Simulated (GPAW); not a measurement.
# Optical spectrum of SiO2 (Stishovite), level by level, part 2 of 2

How far do the settings move the optical read-outs of SiO2 (Stishovite)?

GPAW 26.7.0; DFT, PBE, plane-wave PAW (GPAW data sets), scalar-relativistic, RPA, optical limit.

So far. Step 6 (ALDA kernel): ε∞ goes from 3.26 to 3.31, at about the same cost with the bands' step included (this step alone took 38 s, against 33 s). Step 6 (ALDA kernel): The Im ε, E ∥ x (base run) has a distinct peak at 12.3 eV. 

### Step 7. ALDA kernel with scissors of 0.5 eV (continued)

Level of this step: DFT, PBE, plane-wave PAW (GPAW data sets), scalar-relativistic, linear-response TDDFT with the ALDA kernel, optical limit (GPAW).

The runs together, line E ∥ x. The Im ε, E ∥ x by photon energy; read off at these points:

```csv
photon energy (eV),base run,ALDA kernel with scissors of 0.5 eV
0.0,0,0
1.0,0.00303,0.00272
2.0,0.00637,0.00569
3.0,0.0105,0.00925
4.0,0.0162,0.0140
5.0,0.0259,0.0212
6.0,0.0599,0.0360
7.0,0.425,0.191
8.0,0.677,0.702
9.0,1.16,0.861
10.0,2.28,2.00
10.5,2.64,2.24
11.0,2.14,2.48
12.0,3.97,2.78
12.3,4.48,3.44
12.8,4.33,4.61
13.0,3.93,4.34
```

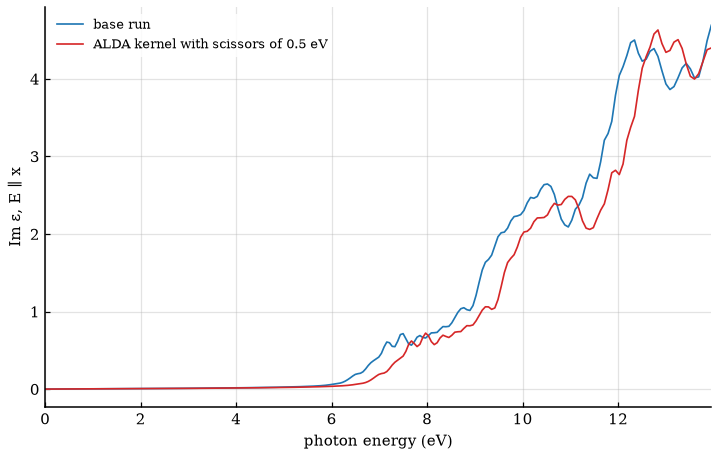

Im ε, E ∥ x, plotted against photon energy.

ε∞ goes from 3.26 to 3.23, at about the same cost with the bands' step included (this step alone took 38 s, against 33 s). Kernel and scissors change together here, so their effects are mixed.

### Step 8. ALDA kernel with scissors of 1 eV

df.py

```python
from gpaw.response.df import DielectricFunction

df = DielectricFunction('full.gpw', frequencies={'type': 'nonlinear', 'domega0': 0.03, 'omega2': 8},
                        ecut=70,
                        eta=0.12,
                        nbands=43,
                        eshift=1,
                        txt='df.txt')
for direction in ['x', 'z']:
    df.get_dielectric_function(xc='ALDA', direction=direction, filename=f'df_{direction}.csv')
```

Launch:

```bash
$ OMP_NUM_THREADS=1 python df.py
```

Log:

```text
Using integrator: PointIntegrator
NonLinearFrequencyDescriptor(from 0.000 to 57.539 eV, 483 points)
Nonperiodic BCs:  [False False False]
Using integrator: PointIntegrator
NonLinearFrequencyDescriptor(from 0.000 to 57.539 eV, 483 points)
Nonperiodic BCs:  [False False False]

Calculating chi0 body with:
    Ground state adapter containing:
    Number of spins: 1
    Number of kpoints: 768
    Number of irreducible kpoints: 147
    Number of completely occupied states: 16
    Number of partially occupied states: 16

    Linear response parametrization:
    q_c: [0.0, 0.0, 0.0]
[...]
Calculating chi0 optical extensions with:
    Ground state adapter containing:
    Number of spins: 1
    Number of kpoints: 768
    Number of irreducible kpoints: 147
    Number of completely occupied states: 16
    Number of partially occupied states: 16

    Linear response parametrization:
    Number of frequency points: 483
    Planewave cutoff: 70.0
    Number of bands: 43
    Number of planewaves: 67
    Broadening (eta): 0.12
Integrating chi0 head and wings.

Symmetries of q_c:
    Direct symmetries (Uq -> q): 8
    Indirect symmetries (TUq -> q): 0
In total 8 allowed symmetries.

147 groups of equivalent kpoints. 80.859375% reduction.

Integral kind: spectral function wings
```

Elapsed: 38 s, on 1 thread of Arm Neoverse V1, shared host; peak memory 0.57 GiB.

Numbers from this step:

| Property | Result |
| --- | --- |
| electronic dielectric constant ε∞, mean over x, y and z (by symmetry where fewer were run) | 3.155 |

The runs together, line E ∥ x. Table of Im ε, E ∥ x by photon energy; read off at these points:

```csv
photon energy (eV),base run,ALDA kernel with scissors of 1 eV
0.0,0,0
1.0,0.00303,0.00241
2.0,0.00637,0.00502
3.0,0.0105,0.00808
4.0,0.0162,0.0120
5.0,0.0259,0.0176
6.0,0.0599,0.0273
7.0,0.425,0.0616
8.0,0.677,0.433
9.0,1.16,0.688
10.0,2.28,1.20
10.5,2.64,1.99
11.0,2.14,2.24
12.0,3.97,2.11
12.3,4.48,2.61
13.0,3.93,4.12
13.3,4.08,4.60
```

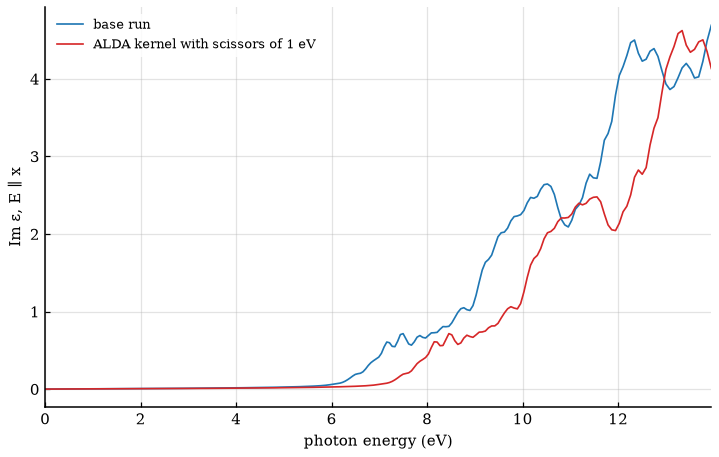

Im ε, E ∥ x against photon energy.

ε∞ goes from 3.26 to 3.15, at about the same cost with the bands' step included (this step alone took 38 s, against 33 s). Kernel and scissors change together here, so their effects are mixed.

### Step 9. Cost and result

Times include the step that made the bands; memory is that of the last step alone.

Times are for 1 thread of Arm Neoverse V1, shared host. Results by setting:

```
no.                                  run  electronic dielectric constant ε∞, mean over x, y and z (by symmetry where fewer were run)     time  memory (GiB)
  1             dielectric function, RPA                                                                                       3.260    4 min          0.31
  2                     scissors of 2 eV                                                                                       2.986    4 min          0.31
  3                     scissors of 3 eV                                                                                       2.874    4 min          0.31
  4                          ALDA kernel                                                                                       3.306  4.1 min          0.57
  5  ALDA kernel with scissors of 0.5 eV                                                                                       3.228  4.1 min          0.57
  6    ALDA kernel with scissors of 1 eV                                                                                       3.155  4.1 min          0.57
```

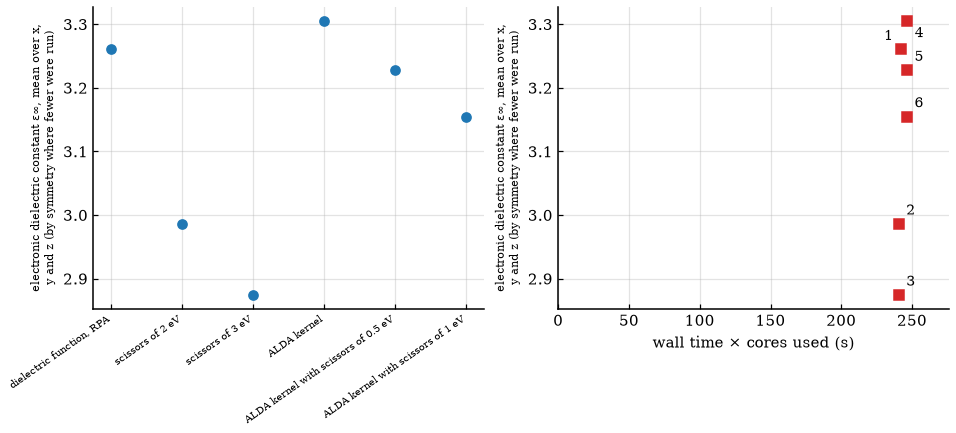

The series as plots; the last panel sets the first result against cost, with the runs numbered as in the table.

### Step 10. Summary of results

```json
{
  "electronic dielectric constant ε∞, mean over x, y and z (by symmetry where fewer were run) (RPA)": "3.26"
}
```

**Reading.** ε∞ moves most in “scissors of 3 eV” (-12 %), “scissors of 2 eV” (-8 %) and “ALDA kernel with scissors of 1 eV” (-3 %). On the mesh the gap is 5.66 eV and the least direct gap 5.66 eV. Across the runs of step 9 the electronic dielectric constant ε∞, mean over x, y and z (by symmetry where fewer were run) runs from 2.87 (scissors of 3 eV) to 3.31 (ALDA kernel). In the base spectrum excitons and phonon-assisted transitions are missing; PBE gaps are as a rule too small, which pulls the onset down and ε∞ up. The sum runs over mesh points, so small or evenly spaced maxima can still be ripples of the mesh. In this version of GPAW the matrix elements of the optical limit are incomplete, which can lower ε − 1 by up to a tenth where first-row anions or d states rule, and shift it by more in d metals.

[Machine, clock and banner lines and Python warnings are left out of the logs.]

[Logs are printed without paths, hosts, clocks, repeated set-up lines and the standing remarks that a program may print on its own settings, such as how far it seeks lower states.]

[Hosts, paths, dates, database ids (printed as entryN), source tags and the programs' standing remarks are cut or masked in the printed files.]
